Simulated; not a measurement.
**Yb (Fm-3m): phonon-mediated transition temperature**

What Tc do the phonons of Yb (Fm-3m) give, and how does it depend on μ*? The cell shown first is a relaxed one, from steps not shown here.

Method: DFT LDA, scalar-relativistic, plane waves, PAW, in the first sound run; inputs show where later runs differ.

### Step 1. The cell after earlier relaxation steps

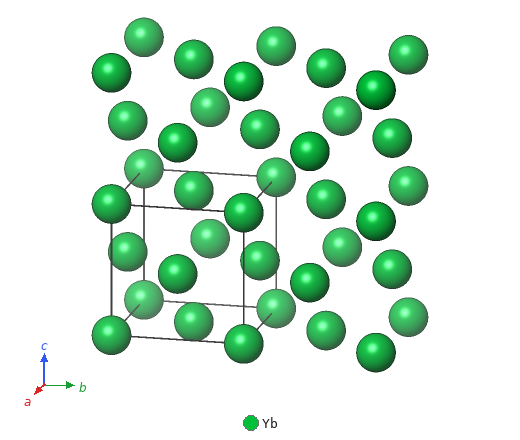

The starting structure, seen slightly off an axis (ytterbium green). 1×2×2 cells are drawn. This picture shows the conventional cell, with its axes. Some periodic images of atoms are drawn too.

### Step 2. Electron–phonon run: LDA at its own relaxed cell

The run that gives the couplings also evaluates McMillan's and Allen and Dynes's formulas and, where asked, the Eliashberg equations, over a range of μ*.

File input.yaml:

```yaml
crystal:
  lattice:
    - [0.0, 2.4413665575, 2.4413665575]
    - [2.4413665575, 0.0, 2.4413665575]
    - [2.4413665575, 2.4413665575, 0.0]
  atoms:
    - { symbol: Yb, position: [0.0, 0.0, 0.0] }
kpoints:
  mp_grid: { grid: [8, 8, 8] }
hamiltonian:
  xc: lda
scf:
  occupations: { method: methfessel_paxton, width: 0.2 }
output:
  eigenvalues: true
phonons:
  method: dfpt
  qmesh: [2, 2, 2]
  temperatures: { t_max: 1000, t_step: 50 }
  qpath:
    path:
      - [[0.0, 0.0, 0.0], [0.5, 0.0, 0.5], [0.625, 0.25, 0.625]]
      - [[0.375, 0.375, 0.75], [0.0, 0.0, 0.0], [0.5, 0.5, 0.5], [0.5, 0.25, 0.75], [0.5, 0.0, 0.5]]
    npoints: 10
  electrical_resistivity:
    mesh: [12, 12, 12]
    temperatures: [20.0, 50.0, 80.0, 100.0, 150.0, 200.0, 273.0, 300.0, 400.0, 500.0, 600.0, 800.0]
  superconductivity: { mesh: [12, 12, 12], eliashberg_equations: false }
```

Started as:

```sh
dft run input.yaml --threads 4 --pin off --max-ram 10240MiB --backend cpu --events-out ev --progress --plain --runs-dir out
```

Numbers of over 12 decimals in the logs are rounded to 6 here.

The log of the run:

```text
Engine: dft, aarch64-unknown-linux-gnu
Pseudopotentials: kind: paw
Pseudopotential: Yb, paw, valence charge 24, recommended cutoff 420 eV (normal), Yb.paw
Functional definition: SPW92
  exchange = slater_x
  correlation = pw_c
Crystal: 1 atoms, lattice volume = 29.102 Å³
Basis set: ecut = 420 eV, 537 PW (Γ), exchange–correlation on 48×48×48 points (8 copies of the dense FFT grid, shifted against one another)
Bands: 16, of which v1, the nominal top of the filled ones, is band 12 counted from 1 (11 counted from 0)
Symmetry: 48 space group operations
k-points: 29 of 512
Non-local potential: Yb, projectors of the file, l = 0: 3, l = 1: 2, l = 2: 2, l = 3: 3
PAW form: soft (Blöchl's): semilocal exchange-correlation on the pseudo side does not see the compensation charge
PAW frozen core: Yb, regenerated for the run's functional, and the local potential with it (the file was generated under x = pbe(κ = 0.804, μ = 0.219515), c = pbe(β = 0.066725))
PAW one-centre angular grid: Yb, 590 points (default); XC on 64 Gauss nodes
Initial density: superposition of atomic densities (chi_scale 0.1, normalization cell)
Initial wavefunctions: pseudopotential atomic-orbital guess
Functional: x = slater, c = lda
SCF iter   1: F=—  HF=-13560.647643 eV  |F-HF|=—  |Δ(HF+E_count)|=         —  Δρ=4.92e-3  dr2=8.37e-3  ethr=3.10e-3  ⟨swp⟩=4.8  Hψ=2265  notcnv=0
preconditioner: auto → Kerker (q_TF=auto, 2.642 Å⁻¹)  [metal: Δε(μ)=0.029 eV  Ē_g=10.152 eV  σ=0.200 eV  W_gap=0.12  n_scr=14 (ndim 8)  ℏωp=32.3 eV  f_vac=0.000  D(μ)=7.60/eV (n_scr^D=168)]
SCF iter   2: F=—  HF=-13560.646959 eV  |F-HF|=—  |Δ(HF+E_count)|=   6.83e-4  S|Δr|=    0.00e0  Δρ=3.57e-3  dr2=5.02e-3  ethr=3.49e-5  ⟨swp⟩=2.0  Hψ=1057  notcnv=0
SCF iter   3: F=—  HF=-13560.649508 eV  |F-HF|=—  |Δ(HF+E_count)|=   2.55e-3  S|Δr|=    0.00e0  Δρ=1.91e-3  dr2=1.51e-3  ethr=2.09e-5  ⟨swp⟩=2.0  Hψ=670  notcnv=0
SCF iter   4: F=—  HF=-13560.649460 eV  |F-HF|=—  |Δ(HF+E_count)|=   4.72e-5  S|Δr|=    0.00e0  Δρ=5.07e-4  dr2=8.25e-5  ethr=6.29e-6  ⟨swp⟩=2.1  Hψ=577  notcnv=0
SCF iter   5: F=—  HF=-13560.649560 eV  |F-HF|=—  |Δ(HF+E_count)|=   9.97e-5  S|Δr|=    0.00e0  Δρ=2.84e-4  dr2=3.13e-5  ethr=3.44e-7  ⟨swp⟩=2.0  Hψ=802  notcnv=0
SCF iter   6: F=—  HF=-13560.649547 eV  |F-HF|=—  |Δ(HF+E_count)|=   1.34e-5  S|Δr|=    0.00e0  Δρ=1.32e-4  dr2=6.17e-6  ethr=1.30e-7  ⟨swp⟩=2.0  Hψ=691  notcnv=0
SCF iter   7: F=—  HF=-13560.649547 eV  |F-HF|=—  |Δ(HF+E_count)|=   2.36e-7  S|Δr|=    0.00e0  Δρ=3.51e-5  dr2=4.18e-7  ethr=2.57e-8  ⟨swp⟩=2.2  Hψ=774  notcnv=0
SCF iter   8: F=—  HF=-13560.649547 eV  |F-HF|=—  |Δ(HF+E_count)|=   7.13e-8  S|Δr|=    0.00e0  Δρ=8.25e-6  dr2=1.48e-8  ethr=1.74e-9  ⟨swp⟩=2.1  Hψ=753  notcnv=0
SCF iter   9: F=—  HF=-13560.649547 eV  |F-HF|=—  |Δ(HF+E_count)|=   6.42e-9  S|Δr|=    0.00e0  Δρ=1.30e-6  dr2=3.12e-10  ethr=6.18e-11  ⟨swp⟩=2.8  Hψ=797  notcnv=0
SCF iter  10: F=—  HF=-13560.649547 eV  |F-HF|=—  |Δ(HF+E_count)|=  2.40e-10  S|Δr|=    0.00e0  Δρ=3.98e-7  dr2=4.69e-11  ethr=1.30e-12  ⟨swp⟩=2.2  Hψ=773  notcnv=0
[...]
SCF 1 converged in 11 iterations: F = -13560.649547 eV  dr2 = 2.15e-12
  greatest PAW one-centre occupation: 0.997 electrons in one spin orbital (limit 2), on the Yb atom at site 0 (counted from 0), in its partial waves of l = 0
NSCF: frozen V_eff on 29 k-points
NSCF: frozen V_eff on 59 k-points
DFPT response loops at q = (0, 0, 0) (fractional): preconditioner auto → Kerker (q_TF=auto, 2.642 Å⁻¹) (partly filled bands, converged f_vac=0.000); β = 1.00, the filter's whole step (`scf.mixing.beta` (0.50) is not read by the response loops under this deck's `scf.mixing.preconditioner`; to damp them name `kerker` or `kerker_dos`, under which they read `scf.mixing.beta`, and type it under 1.00, their step now; both keys bind the ground state too); Broyden in place of MSR1
NSCF: frozen V_eff on 300 k-points
DFPT response loops at q = (0, 0, -0.5) (fractional): mixed as the last ones told, above
NSCF: frozen V_eff on 190 k-points
DFPT response loops at q = (0, -0.5, -0.5) (fractional): mixed as the last ones told, above
[...]
SCF iter   2: F=—  HF=-13560.646959 eV  |F-HF|=—  |Δ(HF+E_count)|=   6.83e-4  S|Δr|=    0.00e0  Δρ=3.57e-3  dr2=5.02e-3  ethr=3.49e-5  ⟨swp⟩=2.0  Hψ=1057  notcnv=0
SCF iter   3: F=—  HF=-13560.649508 eV  |F-HF|=—  |Δ(HF+E_count)|=   2.55e-3  S|Δr|=    0.00e0  Δρ=1.91e-3  dr2=1.51e-3  ethr=2.09e-5  ⟨swp⟩=2.0  Hψ=670  notcnv=0
SCF iter   4: F=—  HF=-13560.649460 eV  |F-HF|=—  |Δ(HF+E_count)|=   4.72e-5  S|Δr|=    0.00e0  Δρ=5.07e-4  dr2=8.25e-5  ethr=6.29e-6  ⟨swp⟩=2.1  Hψ=577  notcnv=0
SCF iter   5: F=—  HF=-13560.649560 eV  |F-HF|=—  |Δ(HF+E_count)|=   9.97e-5  S|Δr|=    0.00e0  Δρ=2.84e-4  dr2=3.13e-5  ethr=3.44e-7  ⟨swp⟩=2.0  Hψ=802  notcnv=0
SCF iter   6: F=—  HF=-13560.649547 eV  |F-HF|=—  |Δ(HF+E_count)|=   1.34e-5  S|Δr|=    0.00e0  Δρ=1.32e-4  dr2=6.17e-6  ethr=1.30e-7  ⟨swp⟩=2.0  Hψ=691  notcnv=0
SCF iter   7: F=—  HF=-13560.649547 eV  |F-HF|=—  |Δ(HF+E_count)|=   2.36e-7  S|Δr|=    0.00e0  Δρ=3.51e-5  dr2=4.18e-7  ethr=2.57e-8  ⟨swp⟩=2.2  Hψ=774  notcnv=0
SCF iter   8: F=—  HF=-13560.649547 eV  |F-HF|=—  |Δ(HF+E_count)|=   7.13e-8  S|Δr|=    0.00e0  Δρ=8.25e-6  dr2=1.48e-8  ethr=1.74e-9  ⟨swp⟩=2.1  Hψ=753  notcnv=0
SCF iter   9: F=—  HF=-13560.649547 eV  |F-HF|=—  |Δ(HF+E_count)|=   6.42e-9  S|Δr|=    0.00e0  Δρ=1.30e-6  dr2=3.12e-10  ethr=6.18e-11  ⟨swp⟩=2.8  Hψ=797  notcnv=0
SCF iter  10: F=—  HF=-13560.649547 eV  |F-HF|=—  |Δ(HF+E_count)|=  2.40e-10  S|Δr|=    0.00e0  Δρ=3.98e-7  dr2=4.69e-11  ethr=1.30e-12  ⟨swp⟩=2.2  Hψ=773  notcnv=0
SCF iter  11: F=-13560.649547 eV  HF=-13560.649547 eV  |F-HF|=9.09e-12  |Δ(HF+E_count)|=  3.64e-12  S|Δr|=    0.00e0  Δρ=9.67e-8  dr2=2.17e-12  ethr=1.00e-12  ⟨swp⟩=3.3  Hψ=1316  notcnv=0
SCF 2 converged in 11 iterations: F = -13560.649547 eV  dr2 = 2.17e-12
NSCF: frozen V_eff on 72 k-points
SCF converged after 11 iterations
Stability not checked: this state was not tested for a lower state beside it, because cold or Methfessel-Paxton smearing, or corrected tetrahedra, fill the levels in a way that the test cannot read (fill_not_monotonic; see scf.lower_state_search)
Free energy (F): -13560.649547 eV
Harris-Foulkes:  -13560.649547 eV  (|F-HF|=7.28e-12)
Internal energy: -13560.752237 eV  (E = F + TS)
E sigma→0 (E₀):  -13560.675219 eV
Entropy (-TS):   0.102691 eV (102.691 meV/atom)
Fermi energy:    13.053543 eV
--- Per-component energies (eV) ---
  E_band       = 61.965731
  E_kinetic    = 358.923834
  E_local      = -5843.434762  (includes V_loc(G=0)·N_el)
  E_nonlocal   = 556.658155
  E_hartree    = 2541.103572
[...]
50.00      3.1656e0              no      3.1656e0      3.1656e0      3.1656e0        3.5060e0          3.0583e0
     80.00      6.0244e0              no      6.0244e0      6.0244e0      6.0244e0        6.5151e0          5.8186e0
    100.00      7.8241e0              no      7.8241e0      7.8241e0      7.8241e0        8.4327e0          7.5565e0
    150.00      1.2165e1              no      1.2165e1      1.2165e1      1.2165e1        1.3057e1          1.1748e1
    200.00      1.6400e1              no      1.6400e1      1.6400e1      1.6400e1        1.7596e1          1.5835e1
    273.00      2.2485e1              no      2.2485e1      2.2485e1      2.2485e1        2.4250e1          2.1704e1
    300.00      2.4697e1              no      2.4697e1      2.4697e1      2.4697e1        2.6740e1          2.3838e1
    400.00      3.2911e1              no      3.2911e1      3.2911e1      3.2911e1        3.6298e1          3.1774e1
    500.00      4.1386e1              no      4.1386e1      4.1386e1      4.1386e1        4.6837e1          4.0005e1
    600.00      5.0525e1              no      5.0525e1      5.0525e1      5.0525e1        5.8870e1          4.8935e1
    800.00      7.0454e1              no      7.0454e1      7.0454e1      7.0454e1        8.7120e1          6.8523e1
  mean free path at 20 K (of a tensor a third of its trace): 659 nm by what each carries, 458 by the Fermi surface alone
  mean free path at 50 K (of a tensor a third of its trace): 70.1 nm by what each carries, 58.2 by the Fermi surface alone
  mean free path at 80 K (of a tensor a third of its trace): 35.6 nm by what each carries, 30.6 by the Fermi surface alone
  mean free path at 100 K (of a tensor a third of its trace): 27.1 nm by what each carries, 23.5 by the Fermi surface alone
  mean free path at 150 K (of a tensor a third of its trace): 17.2 nm by what each carries, 15.1 by the Fermi surface alone
  Hall coefficient in a weak field at 150 K (a third of the trace): 1.388e-9 m³/C (as a tensor it moves by 48.5 % between the two finest meshes); by each state's relaxation time: 1.340e-9 m³/C; by a constant relaxation time: 1.022e-9 m³/C
  mean free path at 200 K (of a tensor a third of its trace): 12.6 nm by what each carries, 11.2 by the Fermi surface alone
  Hall coefficient in a weak field at 200 K (a third of the trace): 1.313e-9 m³/C (as a tensor it moves by 44.2 % between the two finest meshes); by each state's relaxation time: 1.268e-9 m³/C; by a constant relaxation time: 9.778e-10 m³/C
  mean free path at 273 K (of a tensor a third of its trace): 9.02 nm by what each carries, 8.19 by the Fermi surface alone
  Hall coefficient in a weak field at 273 K (a third of the trace): 1.196e-9 m³/C (as a tensor it moves by 38.7 % between the two finest meshes); by each state's relaxation time: 1.154e-9 m³/C; by a constant relaxation time: 8.960e-10 m³/C
  mean free path at 300 K (of a tensor a third of its trace): 8.17 nm by what each carries, 7.46 by the Fermi surface alone
  Hall coefficient in a weak field at 300 K (a third of the trace): 1.154e-9 m³/C (as a tensor it moves by 36.5 % between the two finest meshes); by each state's relaxation time: 1.113e-9 m³/C; by a constant relaxation time: 8.611e-10 m³/C
  mean free path at 400 K (of a tensor a third of its trace): 6.02 nm by what each carries, 5.59 by the Fermi surface alone
  Hall coefficient in a weak field at 400 K (a third of the trace): 1.002e-9 m³/C (as a tensor it moves by 28.7 % between the two finest meshes); by each state's relaxation time: 9.660e-10 m³/C; by a constant relaxation time: 7.152e-10 m³/C
  mean free path at 500 K (of a tensor a third of its trace): 4.74 nm by what each carries, 4.45 by the Fermi surface alone
  Hall coefficient in a weak field at 500 K (a third of the trace): 8.777e-10 m³/C (as a tensor it moves by 20.2 % between the two finest meshes); by each state's relaxation time: 8.464e-10 m³/C; by a constant relaxation time: 5.449e-10 m³/C
  mean free path at 600 K (of a tensor a third of its trace): 3.85 nm by what each carries, 3.64 by the Fermi surface alone
  Hall coefficient in a weak field at 600 K (a third of the trace): 7.607e-10 m³/C (as a tensor it moves by 12.2 % between the two finest meshes); by each state's relaxation time: 7.346e-10 m³/C; by a constant relaxation time: 3.490e-10 m³/C
  mean free path at 800 K (of a tensor a third of its trace): 2.71 nm by what each carries, 2.61 by the Fermi surface alone
  Hall coefficient in a weak field at 800 K (a third of the trace): 5.347e-10 m³/C (as a tensor it moves by 0.7 % between the two finest meshes); by each state's relaxation time: 5.176e-10 m³/C; by a constant relaxation time: (none: it, or that of a finer mesh, parts from a neighbouring mesh's by over half of the finer one's)
  the resistivity times a path that all electrons share, by the Fermi surface of the deck's mesh alone (a third of the trace): 1.841e-15 Ω·m²
  not converged in the mesh (λ; λ_tr; the resistivity at 20 K by 30.70 %; the resistivity at 50 K by 29.80 %; the resistivity at 80 K by 29.72 %; the resistivity at 100 K by 29.55 %; the resistivity at 150 K by 29.18 %; the resistivity at 200 K by 28.88 %; the resistivity at 273 K by 28.54 %; the resistivity at 300 K by 28.39 %; the resistivity at 400 K by 27.96 %; the resistivity at 500 K by 27.42 %; the resistivity [...]
  vibrations of 8 cells: unjudged by the run; compare a larger repeat
  the changes of the potential over all sites missed a rigid shift's by 0.00 % (the site terms' by 0.03 %)
  between the force constants' wavevectors the phonons are obtained by Fourier interpolation alone: along a vector of fewer than three repeats the shortest translation of the supercell is 6.905 Å, and under 8.632 Å the phonon self-energy is left out by default: enlarge phonons.supercell (under dfpt, phonons.qmesh)
--- Superconductivity: potentials and phonons of a 2×2×2 supercell ---
  pairing by harmonic phonons, in the closed forms alone; spin fluctuations are left out, and so is spin–orbit coupling
           mesh         λ    ħω_log (meV)  μ* declared at (meV)
       12×12×12    0.1558           6.475                7.341
          6×6×6    0.2393           6.846                7.583
          3×3×3    0.1488           7.814                8.540
  λ by the species' shares of the modes' patterns: Yb 0.1558
  transition temperature on the deck's mesh (K), isotropic and anisotropic, restricted to the Fermi surface (FSR) and over the full bandwidth (FBW), and the last with the density of states resolved in a narrower window:
        μ*   McMillan   Allen–Dynes      iso. FSR      iso. FBW    aniso. FSR    aniso. FBW  narrow window
      0.08      0.000         0.000             -             -             -             -              -
      0.10      0.000         0.000             -             -             -             -              -
      0.12      0.000         0.000             -             -             -             -              -
      0.13      0.000         0.000             -             -             -             -              -
      0.14      0.000         0.000             -             -             -             -              -
      0.16          -             -             -             -             -             -              -
      0.20          -             -             -             -             -             -              -
  not judged without the Eliashberg equations: between neighbouring meshes, the two finest first, λ moves by 53.59 % and 37.83 %
  vibrations of 8 cells: unjudged by the run; compare a larger repeat
  the changes of the potential over all sites missed a rigid shift's by 0.00 % (the site terms' by 0.03 %)
  between the force constants' wavevectors the phonons are obtained by Fourier interpolation alone: along a vector of fewer than three repeats the shortest translation of the supercell is 6.905 Å, and under 8.632 Å the phonon self-energy is left out by default: enlarge phonons.supercell (under dfpt, phonons.qmesh)
```

Wall time 69 s (4 threads of Arm Neoverse V2, shared host); peak memory 1.9 GiB; 4 min of CPU time.

The column dr2 measures how far the density is from self-consistency, as an energy; F and HF (Harris–Foulkes) agree once it is small.

This step gave:

```
volume per atom                                                                : 29.10 Å³
metallic on mesh                                                               : yes
gap on the k-mesh                                                              : 0 eV
zero point energy                                                              : 0.01286 eV/cell
share of imaginary modes in the plain interpolation between solved wavevectors : 0
highest frequency, solved or plainly interpolated                              : 105.1 cm⁻¹
Debye temperature (second moment)                                              : 133 K
resistivity at 300 K                                                           : 24.7 μΩ cm
coupling constant λ                                                            : 0.1558
density of states at the Fermi level                                           : 0.5765 states/eV a spin and cell
log mean phonon energy ħω_log                                                  : 6.475 meV
transport coupling constant λ_tr                                               : 0.1705, 0.1705, 0.1705 (xx, yy, zz)
Drude plasma energy                                                            : 2.851, 2.851, 2.851 eV (xx, yy, zz)
resistivity times mean free path                                               : 18.41, 18.41, 18.41 × 10⁻¹⁶ Ω m² (xx, yy, zz)
second-moment phonon energy ħω₂                                                : 7.341 meV
coupling λ by branch                                                           : 0.073, 0.0609, 0.0219 (branches by rank of frequency)
```

An empty cell: under 1 mK by a formula, or no transition down to the floor of the Eliashberg search. Transition temperatures:

| μ* | McMillan Tc (K) | Allen–Dynes Tc (K) |
| --- | --- | --- |
| 0.08 | - | - |
| 0.1 | - | - |
| 0.12 | - | - |
| 0.13 | - | - |
| 0.14 | - | - |
| 0.16 | - | - |
| 0.2 | - | - |

[end of part 1 of 2]

[Logs are printed without paths, hosts, clocks, repeated set-up lines and the standing remarks that a program may print on its own settings, such as how far it seeks lower states.]

[Hosts, paths, dates, database ids (printed as entryN), source tags and the programs' standing remarks are cut or masked in the printed files.]
